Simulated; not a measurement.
# The refractive index n and extinction coefficient k of PtAs₂

Sperrylite (PtAs₂) in the cubic space group Pa3̄; a = 5.966 Å. The response was computed with LDA, from independent transitions between the bands, on a mesh of 4 × 4 × 4 k-points, with Gaussian lines of 0.17 eV full width. The curves follow from the dielectric function.

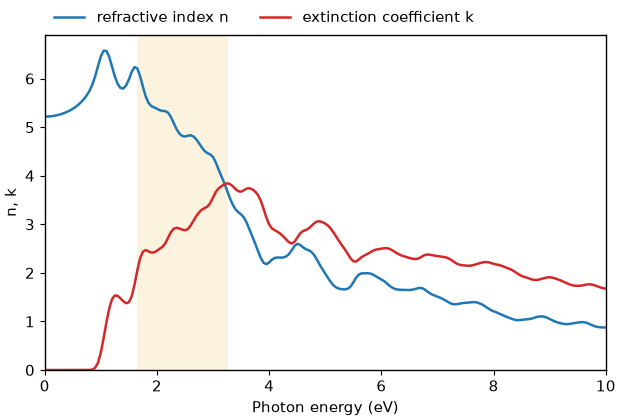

Visible light is shaded.

Weak waves in the curves can still stem from the k-mesh. Local fields are left out. The smallest gap of all, 0.45 eV on the mesh, is indirect; the weak absorption that sets in there needs phonons and is missing here. LDA as a rule gives too small a gap, while the missing spin–orbit coupling, sizeable for Pt, as a rule widens it.

Run time: 86 s on 8 threads of Arm Neoverse V1, shared host (SCF and optical response, LDA, As2Pt, 12 atoms, k-mesh 4×4×4, cutoff 420 eV, dense mesh 4×4×4).
